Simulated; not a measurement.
## KCdF3 (Pnma): V_Cd, q = 0

One charge state (0) of a vacancy in KCdF3 (Pnma), run in a cell of 40 host atoms with 1 Cd taken out.

Main program and level: unnamed code; plane-wave PAW DFT, PBEsol; relaxation and single points of a defect supercell.

**1. Set-up**

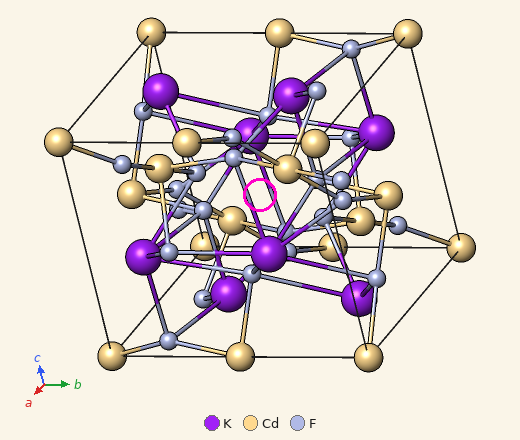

The starting structure, seen slightly off an axis (potassium purple, cadmium orange, fluorine light blue). A ring marks the centre wherever it is empty. Bonds to atoms that aren't drawn are left out. Some periodic images of atoms are drawn too.

The cell holds 39 atoms: 8 K, 7 Cd and 24 F. Cell: a = 10.531 Å, b = 8.652 Å, c = 10.601 Å, α = 65.4°, β = 48.3°, γ = 66.3°. It derives from KCdF3 (space group Pnma). Nearest the centre at fractional (0.750, 0.750, 0.250): F37 at 2.22 Å, F35 at 2.22 Å, F31 at 2.22 Å, F23 at 2.22 Å, F18 at 2.23 Å, F26 at 2.23 Å, K3 at 3.55 Å, K5 at 3.55 Å.

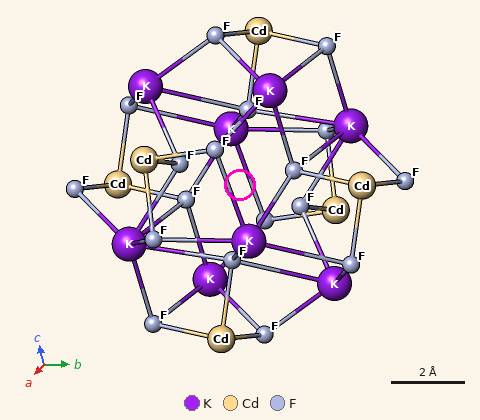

The atoms within 5 Å of the centre. A ring marks the centre wherever it is empty.

The host's dielectric constants go in as inputs: 2.42 for the electrons alone, (8.34, 11.40, 8.14) with the ions, computed on the host (DFPT, PBEsol).

The cell's shortest repeat is 8.7 Å.

**2. Relaxation, PBEsol**

Random displacements of about 0.05 Å break the site symmetry at the start, so that the relaxation can reach a distorted minimum if there is one. Forces are taken at the zone centre alone.

A first try with fixed occupations did not converge (80 cycles in all, 16 s). This run has a Fermi–Dirac width of 0.01 eV.

q0.relax_smeared/input.yaml

```yaml
crystal:
  lattice:
    - [0.0, 8.61476842, 6.05652775]
    - [6.17872247, 0.0, 6.05652775]
    - [6.17872247, 8.61476842, 0.0]
  atoms:
    - { symbol: K, position: [0.09708317, 0.89139374, 0.15291683] }
    - { symbol: K, position: [0.59708317, 0.39139374, 0.65291683] }
    - { symbol: K, position: [0.10860626, 0.40291683, 0.14139374] }
    - { symbol: K, position: [0.60860626, 0.90291683, 0.64139374] }
    - { symbol: K, position: [0.39139374, 0.09708317, 0.35860626] }
    - { symbol: K, position: [0.89139374, 0.59708317, 0.85860626] }
    - { symbol: K, position: [0.40291683, 0.60860626, 0.34708317] }
    - { symbol: K, position: [0.90291683, 0.10860626, 0.84708317] }
    - { symbol: Cd, position: [0.25, 0.25, 0.75] }
    - { symbol: Cd, position: [0.75, 0.75, 0.25] }
    - { symbol: Cd, position: [0.0, 0.0, 0.5] }
    - { symbol: Cd, position: [0.5, 0.5, 0.0] }
    - { symbol: Cd, position: [0.25, 0.75, 0.75] }
    - { symbol: Cd, position: [0.75, 0.25, 0.25] }
    - { symbol: Cd, position: [0.0, 0.5, 0.5] }
    - { symbol: Cd, position: [0.5, 0.0, 0.0] }
    - { symbol: F, position: [0.43653663, 0.27124006, 0.01916264] }
    - { symbol: F, position: [0.93653663, 0.77124006, 0.51916264] }
    - { symbol: F, position: [0.02306067, 0.76916264, 0.02124006] }
    - { symbol: F, position: [0.52306067, 0.26916264, 0.52124006] }
    - { symbol: F, position: [0.27124006, 0.93653663, 0.27306067] }
    - { symbol: F, position: [0.77124006, 0.43653663, 0.77306067] }
    - { symbol: F, position: [0.26916264, 0.02306067, 0.68653663] }
    - { symbol: F, position: [0.76916264, 0.52306067, 0.18653663] }
    - { symbol: F, position: [0.06346337, 0.22875994, 0.48083736] }
    - { symbol: F, position: [0.56346337, 0.72875994, 0.98083736] }
    - { symbol: F, position: [0.47693933, 0.73083736, 0.47875994] }
    - { symbol: F, position: [0.97693933, 0.23083736, 0.97875994] }
    - { symbol: F, position: [0.22875994, 0.56346337, 0.22693933] }
    - { symbol: F, position: [0.72875994, 0.06346337, 0.72693933] }
    - { symbol: F, position: [0.23083736, 0.47693933, 0.81346337] }
    - { symbol: F, position: [0.73083736, 0.97693933, 0.31346337] }
    - { symbol: F, position: [0.4304766, 0.65279835, 0.8195234] }
    - { symbol: F, position: [0.9304766, 0.15279835, 0.3195234] }
    - { symbol: F, position: [0.34720165, 0.0695234, 0.90279835] }
    - { symbol: F, position: [0.84720165, 0.5695234, 0.40279835] }
    - { symbol: F, position: [0.15279835, 0.4304766, 0.59720165] }
    - { symbol: F, position: [0.65279835, 0.9304766, 0.09720165] }
    - { symbol: F, position: [0.0695234, 0.84720165, 0.6804766] }
    - { symbol: F, position: [0.5695234, 0.34720165, 0.1804766] }
  supercell: [1, 1, 1]
  defects: [{ vacancy: 9 }]
basis:
  ecutwfc: 420
  xc_grid: 2
hamiltonian:
  xc: pbesol
kpoints:
  mp_grid: { grid: [1, 1, 1] }
scf:
  occupations: { method: fermi_dirac, width: 0.01 }
  max_iter: 80
output:
  forces: true
  charged_corrections: { epsilon: 2.42, static_epsilon: [8.34, 11.4, 8.14] }
relax:
  f_tol: 0.02
  max_steps: 80
  random_displacement: { amplitude: 0.05, seed: 4481 }
checkpoint:
  write: "../q0.relax_smeared.run"
  compress: false
  write_wavefunctions: true
  write_every: 100000
```

On the command line:

```bash
$ dft run input.yaml --threads 4 --pin off --max-ram 6594MiB --backend cpu --events-out ev --progress --plain --runs-dir out
```

Numbers of over 12 decimals in the logs are rounded to 6 here.

The log of the run:

```text
[... repeated set-up lines and file paths are left out, and long positions are rounded to six places ...]
Engine: dft, aarch64-unknown-linux-gnu
Pseudopotentials: kind: paw
Pseudopotential: K, paw, valence charge 9, recommended cutoff 420 eV (normal), K.paw
Pseudopotential: Cd, paw, valence charge 20, recommended cutoff 420 eV (normal), Cd.paw
Pseudopotential: F, paw, valence charge 7, recommended cutoff 420 eV (normal), F.paw
Functional definition: PBEsol
  exchange = pbesol_x
  correlation = pbesol_c
Crystal: 39 atoms, lattice volume = 644.757 Å³
Basis set: ecut = 420 eV, 12633 PW (Γ), exchange–correlation on 144×120×144 points (8 copies of the dense FFT grid, shifted against one another)
Bands: 229, of which v1, the nominal top of the filled ones, is band 190 counted from 1 (189 counted from 0)
Symmetry: 1 space group operations
k-points: 1
Non-local potential: K, projectors of the file, l = 0: 3, l = 1: 2, l = 2: 2
Non-local potential: Cd, projectors of the file, l = 0: 3, l = 1: 2, l = 2: 2, l = 3: 1
Non-local potential: F, projectors of the file, l = 0: 2, l = 1: 2, l = 2: 1
PAW form: soft (Blöchl's): semilocal exchange-correlation on the pseudo side does not see the compensation charge
PAW frozen core: K, regenerated for the run's functional, and the local potential with it (the file was generated under x = pbe(κ = 0.804, μ = 0.219515), c = pbe(β = 0.066725))
PAW frozen core: Cd, regenerated for the run's functional, and the local potential with it (the file was generated under x = pbe(κ = 0.804, μ = 0.219515), c = pbe(β = 0.066725))
PAW frozen core: F, regenerated for the run's functional, and the local potential with it (the file was generated under x = pbe(κ = 0.804, μ = 0.219515), c = pbe(β = 0.066725))
PAW one-centre angular grid: K, 110 points (default); XC on 64 Gauss nodes
PAW one-centre angular grid: Cd, 590 points (default); XC on 64 Gauss nodes
PAW one-centre angular grid: F, 110 points (default); XC on 64 Gauss nodes
Initial density: superposition of atomic densities (neutral atoms: chi_scale 0, normalization atom), corrected by the library's trained network
Initial wavefunctions: pseudopotential atomic-orbital guess
Functional: x = pbesol(κ = 0.804, μ = 0.123457), c = pbesol(β = 0.046)
SCF iter   1: F=—  HF=-88649.976562 eV  |F-HF|=—  |Δ(HF+E_count)|=         —  Δρ=2.47e-2  dr2=3.87e0  ethr=1.77e-3  ⟨swp⟩=6.0  Hψ=851  notcnv=0  defer=10
preconditioner: auto → Resta (q_TF=auto, 2.498 Å⁻¹)  ε∞=3.6  [insulator: Δε(μ)=0.181 eV  Ē_g=16.399 eV  σ=0.010 eV  W_gap=1.00  n_scr=178 (ndim 8)  ℏωp=26.3 eV  f_vac=0.174  D(μ)=0.05/eV (n_scr^D=0)  ε∞_Penn≈3.6]
SCF iter   2: F=—  HF=-88650.656402 eV  |F-HF|=—  |Δ(HF+E_count)|=   6.80e-1  Δρ=5.58e-2  dr2=1.98e1  ethr=1.02e-3  ⟨swp⟩=2.0  Hψ=416  notcnv=0  defer=32  recentre
SCF iter   3: F=—  HF=-88649.567716 eV  |F-HF|=—  |Δ(HF+E_count)|=    1.09e0  Δρ=2.31e-2  dr2=3.74e0  ethr=1.02e-3  ⟨swp⟩=2.0  Hψ=407  notcnv=0  defer=32
SCF iter   4: F=—  HF=-88649.422475 eV  |F-HF|=—  |Δ(HF+E_count)|=   1.45e-1  Δρ=2.15e-2  dr2=3.10e0  ethr=9.85e-4  ⟨swp⟩=2.0  Hψ=202  notcnv=0  defer=32
SCF iter   5: F=—  HF=-88649.392786 eV  |F-HF|=—  |Δ(HF+E_count)|=   2.97e-2  Δρ=1.09e-2  dr2=8.99e-1  ethr=8.16e-4  ⟨swp⟩=1.0  Hψ=264  notcnv=0  defer=32
SCF iter   6: F=—  HF=-88649.372627 eV  |F-HF|=—  |Δ(HF+E_count)|=   2.02e-2  Δρ=9.90e-3  dr2=6.45e-1  ethr=2.37e-4  ⟨swp⟩=2.0  Hψ=198  notcnv=0  defer=32
SCF iter   7: F=—  HF=-88649.361463 eV  |F-HF|=—  |Δ(HF+E_count)|=   1.12e-2  Δρ=5.67e-3  dr2=2.45e-1  ethr=1.70e-4  ⟨swp⟩=1.0  Hψ=197  notcnv=0  defer=32
SCF iter   8: F=—  HF=-88649.357051 eV  |F-HF|=—  |Δ(HF+E_count)|=   4.41e-3  Δρ=4.51e-3  dr2=1.70e-1  ethr=6.44e-5  ⟨swp⟩=1.0  Hψ=197  notcnv=0  defer=32
SCF iter   9: F=—  HF=-88649.350601 eV  |F-HF|=—  |Δ(HF+E_count)|=   6.45e-3  Δρ=4.50e-3  dr2=1.55e-1  ethr=4.48e-5  ⟨swp⟩=2.0  Hψ=198  notcnv=0  defer=32
SCF iter  10: F=—  HF=-88649.344950 eV  |F-HF|=—  |Δ(HF+E_count)|=   5.65e-3  Δρ=1.84e-3  dr2=3.22e-2  ethr=4.08e-5  ⟨swp⟩=2.0  Hψ=203  notcnv=0  defer=32
SCF iter  11: F=—  HF=-88649.343835 eV  |F-HF|=—  |Δ(HF+E_count)|=   1.11e-3  Δρ=1.45e-3  dr2=1.42e-2  ethr=8.48e-6  ⟨swp⟩=2.0  Hψ=270  notcnv=0  defer=32
SCF iter  12: F=—  HF=-88649.343346 eV  |F-HF|=—  |Δ(HF+E_count)|=   4.89e-4  Δρ=7.77e-4  dr2=4.56e-3  ethr=3.74e-6  ⟨swp⟩=1.0  Hψ=197  notcnv=0  defer=32
SCF iter  13: F=—  HF=-88649.343701 eV  |F-HF|=—  |Δ(HF+E_count)|=   3.56e-4  Δρ=6.64e-4  dr2=2.36e-3  ethr=1.20e-6  ⟨swp⟩=1.0  Hψ=197  notcnv=0  defer=32
SCF iter  14: F=—  HF=-88649.343482 eV  |F-HF|=—  |Δ(HF+E_count)|=   2.19e-4  Δρ=4.22e-4  dr2=1.19e-3  ethr=6.22e-7  ⟨swp⟩=1.0  Hψ=197  notcnv=0  defer=32
SCF iter  15: F=—  HF=-88649.343423 eV  |F-HF|=—  |Δ(HF+E_count)|=   5.92e-5  Δρ=2.45e-4  dr2=3.95e-4  ethr=3.13e-7  ⟨swp⟩=1.0  Hψ=197  notcnv=0  defer=32
SCF iter  16: F=—  HF=-88649.343416 eV  |F-HF|=—  |Δ(HF+E_count)|=   7.12e-6  Δρ=1.85e-4  dr2=2.35e-4  ethr=1.04e-7  ⟨swp⟩=1.0  Hψ=197  notcnv=0  defer=32
SCF iter  17: F=—  HF=-88649.343404 eV  |F-HF|=—  |Δ(HF+E_count)|=   1.14e-5  Δρ=1.60e-4  dr2=1.61e-4  ethr=6.18e-8  ⟨swp⟩=1.0  Hψ=197  notcnv=0  defer=32
SCF iter  18: F=—  HF=-88649.343392 eV  |F-HF|=—  |Δ(HF+E_count)|=   1.22e-5  Δρ=1.16e-4  dr2=8.88e-5  ethr=4.22e-8  ⟨swp⟩=1.0  Hψ=197  notcnv=0  defer=32
SCF iter  19: F=—  HF=-88649.343387 eV  |F-HF|=—  |Δ(HF+E_count)|=   5.07e-6  Δρ=8.43e-5  dr2=5.17e-5  ethr=2.34e-8  ⟨swp⟩=2.0  Hψ=198  notcnv=0  defer=32
SCF iter  20: F=—  HF=-88649.343386 eV  |F-HF|=—  |Δ(HF+E_count)|=   8.23e-7  Δρ=6.56e-5  dr2=3.15e-5  ethr=1.36e-8  ⟨swp⟩=1.0  Hψ=197  notcnv=0  defer=32
SCF iter  21: F=—  HF=-88649.343385 eV  |F-HF|=—  |Δ(HF+E_count)|=   1.45e-6  Δρ=5.13e-5  dr2=1.90e-5  ethr=8.30e-9  ⟨swp⟩=2.0  Hψ=203  notcnv=0  defer=32
SCF iter  22: F=—  HF=-88649.343384 eV  |F-HF|=—  |Δ(HF+E_count)|=   9.97e-7  Δρ=3.77e-5  dr2=1.01e-5  ethr=5.01e-9  ⟨swp⟩=2.0  Hψ=219  notcnv=0  defer=32
SCF iter  23: F=-88649.343378 eV  HF=-88649.343383 eV  |F-HF|=5.13e-6  |Δ(HF+E_count)|=   6.98e-7  Δρ=2.82e-5  dr2=5.97e-6  ethr=2.63e-9  ⟨swp⟩=3.0  Hψ=554  notcnv=0
SCF 1 converged in 23 iterations: F = -88649.343378 eV  dr2 = 5.97e-6
  greatest PAW one-centre occupation: 1.000 electrons in one spin orbital (limit 2), on the Cd atom at site 9 (counted from 0), in its partial waves of l = 1
relax step   1: F+E_penalty+E_count = -88649.34337805 eV  Δ(F+E_penalty+E_count) = +0.000e0 eV  max|allowed force component| = 1.233e0 eV/Å  Δτ_max = 0.0000 Å  (23 SCF iters, dr2 threshold 1.00e-5 eV, accepted)
[... the SCF cycles and remarks between the steps are left out from here to the last step ...]
[...]
SCF iter  17: F=—  HF=-88650.732702 eV  |F-HF|=—  |Δ(HF+E_count)|=   1.37e-6  Δρ=2.55e-5  dr2=4.19e-6  ethr=3.44e-9  ⟨swp⟩=2.0  Hψ=253  notcnv=0  defer=32
SCF iter  18: F=—  HF=-88650.732702 eV  |F-HF|=—  |Δ(HF+E_count)|=   4.55e-9  Δρ=2.20e-5  dr2=3.15e-6  ethr=1.10e-9  ⟨swp⟩=1.0  Hψ=197  notcnv=0  defer=32
SCF iter  19: F=—  HF=-88650.732702 eV  |F-HF|=—  |Δ(HF+E_count)|=   4.12e-8  Δρ=1.39e-5  dr2=1.36e-6  ethr=8.29e-10  ⟨swp⟩=1.0  Hψ=197  notcnv=0  defer=32
SCF iter  20: F=—  HF=-88650.732702 eV  |F-HF|=—  |Δ(HF+E_count)|=   3.03e-8  Δρ=1.24e-5  dr2=9.87e-7  ethr=3.58e-10  ⟨swp⟩=1.0  Hψ=197  notcnv=0  defer=32
SCF iter  21: F=—  HF=-88650.732702 eV  |F-HF|=—  |Δ(HF+E_count)|=   1.80e-9  Δρ=8.38e-6  dr2=4.54e-7  ethr=2.60e-10  ⟨swp⟩=1.0  Hψ=197  notcnv=0  defer=32
SCF iter  22: F=—  HF=-88650.732702 eV  |F-HF|=—  |Δ(HF+E_count)|=   1.24e-8  Δρ=6.70e-6  dr2=3.05e-7  ethr=1.19e-10  ⟨swp⟩=1.0  Hψ=197  notcnv=0  defer=32
SCF iter  23: F=—  HF=-88650.732702 eV  |F-HF|=—  |Δ(HF+E_count)|=   8.86e-9  Δρ=5.92e-6  dr2=2.30e-7  ethr=8.02e-11  ⟨swp⟩=1.0  Hψ=197  notcnv=0  defer=32
SCF iter  24: F=—  HF=-88650.732702 eV  |F-HF|=—  |Δ(HF+E_count)|=   1.38e-8  Δρ=5.27e-6  dr2=1.77e-7  ethr=6.06e-11  ⟨swp⟩=2.0  Hψ=205  notcnv=0  defer=32
SCF iter  25: F=-88650.732702 eV  HF=-88650.732702 eV  |F-HF|=4.02e-8  |Δ(HF+E_count)|=   1.69e-8  Δρ=2.93e-6  dr2=5.46e-8  ethr=2.63e-11  ⟨swp⟩=2.0  Hψ=593  notcnv=0
SCF 6 converged in 25 iterations: F = -88650.732702 eV  dr2 = 5.46e-8
relax step   6: F+E_penalty+E_count = -88650.73270201 eV  Δ(F+E_penalty+E_count) = -8.790e-4 eV  max|allowed force component| = 1.991e-2 eV/Å  Δτ_max = 0.0382 Å  (25 SCF iters, accepted)
NSCF: frozen V_eff on 1 k-points
the band table was solved once a step of the walk had ended and its energy, with any forces and stress, was formed, with the checks that follow a solve (915 applications of the Hamiltonian). They found nothing against the state; [...]
SCF converged after 25 iterations
Free energy (F): -88650.732702 eV
Harris-Foulkes:  -88650.732702 eV  (|F-HF|=4.02e-8)
Internal energy: -88650.698632 eV  (E = F + TS)
E sigma→0 (E₀):  -88650.715667 eV
Entropy (-TS):   -0.034070 eV (-0.874 meV/atom)
Fermi energy:    3.207168 eV
--- Per-component energies (eV) ---
  E_band       = -5202.425027
  E_kinetic    = 10498.770158
  E_local      = -48077.629929  (includes V_loc(G=0)·N_el)
  E_nonlocal   = 2157.128742
  E_hartree    = 20553.519570
  E_xc         = -4175.392014
  E_vxc        = -5279.628397  (∫ρ·V_xc dr)
  E_paw        = -38848.861535  (= ΣΔE_a)
  E_vpaw       = -5608.154824  (= ΣTr[D̂ρ^β])
  E_aug_tail   = 0.048453  (compensation charges beyond the density's cutoff)
  E_ewald      = -30762.557499
  E_core_change = 4.275422  (= ΣΔE_core)
  E_smearing   = -0.034070  (= −TS)
  E_closure    = -0.000000  (closes the sum)
  Σ components = -88650.732702   (vs F -88650.732702, Δ=0.00e0)
--- Forces (eV/Å), atoms counted from 1 ---
  atom   1  K      0.00518521     0.00589604    -0.00049153
  atom   2  K      0.00486666    -0.00685617     0.00117134
  atom   3  K     -0.01003167    -0.00009162     0.00248841
  atom   4  K      0.00333115    -0.00283235     0.00363600
  atom   5  K      0.00949545    -0.00013532    -0.00228280
  atom   6  K     -0.00242234     0.00257731    -0.00267257
  atom   7  K     -0.00206418    -0.00554166     0.00207809
  atom   8  K     -0.00373538     0.00593922    -0.00192725
  atom   9  Cd     0.00077274    -0.00045892     0.00233003
  atom  10  Cd    -0.01991124    -0.00458470    -0.01281142
  atom  11  Cd     0.01985528     0.00249035     0.01299955
  atom  12  Cd    -0.00385373    -0.00274064     0.00103536
  atom  13  Cd    -0.00276321    -0.00227052     0.00015357
  atom  14  Cd     0.00601856    -0.00387403     0.00713875
  atom  15  Cd    -0.00531886     0.00350304    -0.00959083
  atom  16  F     -0.00644812     0.00512075    -0.00641895
  atom  17  F      0.00281295     0.00050766    -0.00583519
  atom  18  F     -0.00369076     0.00546398     0.00425825
  atom  19  F      0.00026980     0.00218998     0.00448014
  atom  20  F      0.00155379     0.00438320     0.01488236
  atom  21  F     -0.00422409    -0.00187224    -0.00407230
  atom  22  F      0.00621736     0.00191492    -0.00303083
  atom  23  F      0.00069810    -0.00291038    -0.01181466
  atom  24  F      0.00644085    -0.00410439     0.00784836
  atom  25  F     -0.00289858     0.00027377     0.00606546
  atom  26  F      0.00811724    -0.00285345    -0.00728708
  atom  27  F      0.00118562    -0.00079717    -0.00529487
  atom  28  F     -0.00846639    -0.00486415    -0.00915070
  atom  29  F      0.00665933     0.00314427     0.00287280
  atom  30  F     -0.00438180     0.00038265     0.00439475
  atom  31  F     -0.00387668     0.00457349     0.00760838
  atom  32  F     -0.00071270    -0.00051503    -0.00263819
  atom  33  F      0.00482951    -0.00470745     0.00181087
  atom  34  F      0.00176918    -0.01508734     0.00027822
  atom  35  F     -0.00121714     0.00648651    -0.00228709
  atom  36  F     -0.00264980     0.01127494    -0.00257874
  atom  37  F      0.00034419    -0.01012099     0.00204105
  atom  38  F      0.00164443     0.00277269     0.00184008
  atom  39  F     -0.00340788     0.00831386    -0.00123585
  max |Σ_I F_I| component: 9.86e-6 eV/Å
--- Band table (eV) ---
  k-point 0: bands = ["-96.0423", "-95.9770", "-95.8898", "-95.7854", [... 221 left out ...] "14.0988", "14.1316", "14.3373", "14.3465"]
--- Relaxed structure (6 steps of the walk, 6 accepted, 0 SCFs on fresh bases) ---
  F+E_penalty+E_count = -88650.73270201 eV   max|allowed force component| = 1.991e-2 eV/Å
  atoms:
    - { symbol: K, position: [0.071479, 0.871615, 0.172802] }
    - { symbol: K, position: [0.627892, 0.420138, 0.592152] }
    - { symbol: K, position: [0.078972, 0.434621, 0.155339] }
    - { symbol: K, position: [0.624974, 0.877310, 0.614983] }
    - { symbol: K, position: [0.421053, 0.064755, 0.344670] }
    - { symbol: K, position: [0.875165, 0.621965, 0.884877] }
    - { symbol: K, position: [0.428404, 0.627587, 0.327199] }
    - { symbol: K, position: [0.872384, 0.079183, 0.907710] }
    - { symbol: Cd, position: [0.250023, 0.249595, 0.750033] }
    - { symbol: Cd, position: [-0.002329, 0.008146, 0.503266] }
    - { symbol: Cd, position: [0.502244, 0.491237, -0.003235] }
    - { symbol: Cd, position: [0.250074, 0.749639, 0.749923] }
    - { symbol: Cd, position: [0.749992, 0.249858, 0.249983] }
    - { symbol: Cd, position: [0.010186, 0.496280, 0.510101] }
    - { symbol: Cd, position: [0.489833, 0.003092, -0.010008] }
    - { symbol: F, position: [0.436853, 0.262436, 0.026151] }
    - { symbol: F, position: [0.945711, 0.769398, 0.531381] }
    - { symbol: F, position: [0.037551, 0.767923, 0.001246] }
    - { symbol: F, position: [0.517158, 0.260451, 0.521624] }
    - { symbol: F, position: [0.261881, 0.944258, 0.270372] }
    - { symbol: F, position: [0.779282, 0.428857, 0.781478] }
    - { symbol: F, position: [0.271518, 0.022839, 0.689110] }
    - { symbol: F, position: [0.765645, 0.497776, 0.212807] }
    - { symbol: F, position: [0.062802, 0.237055, 0.473973] }
    - { symbol: F, position: [0.554215, 0.729948, 0.968751] }
    - { symbol: F, position: [0.462585, 0.731406, 0.498525] }
    - { symbol: F, position: [0.982798, 0.239094, 0.978283] }
    - { symbol: F, position: [0.238003, 0.555141, 0.229892] }
    - { symbol: F, position: [0.720613, 0.070436, 0.718406] }
    - { symbol: F, position: [0.228470, 0.476488, 0.810810] }
    - { symbol: F, position: [0.734372, 1.001979, 0.287055] }
    - { symbol: F, position: [0.432674, 0.634156, 0.820051] }
    - { symbol: F, position: [0.919382, 0.150640, 0.332524] }
    - { symbol: F, position: [0.336827, 0.057140, 0.906086] }
    - { symbol: F, position: [0.862270, 0.601738, 0.414998] }
    - { symbol: F, position: [0.163204, 0.442211, 0.594029] }
    - { symbol: F, position: [0.637793, 0.897846, 0.085008] }
    - { symbol: F, position: [0.067413, 0.865214, 0.679826] }
    - { symbol: F, position: [0.580647, 0.348788, 0.167347] }
```

Run time: 43 s. Hardware: 4 threads of Arm Neoverse V2, shared host; peak memory 0.84 GiB; 2.6 min of CPU time.

(Part 1 of 2 ends here.)

[Logs are printed without paths, hosts, clocks, repeated set-up lines and the standing remarks that a program may print on its own settings, such as how far it seeks lower states.]

[Hosts, paths, dates, database ids (printed as entryN), source tags and the programs' standing remarks are cut or masked in the printed files.]

[A defect's name tells the site on which it was built; relaxed atoms can leave that site.]

[For some hosts the program warned that the k-mesh of the response run may be too coarse for force constants and the static dielectric constant; such warnings are not shown here.]
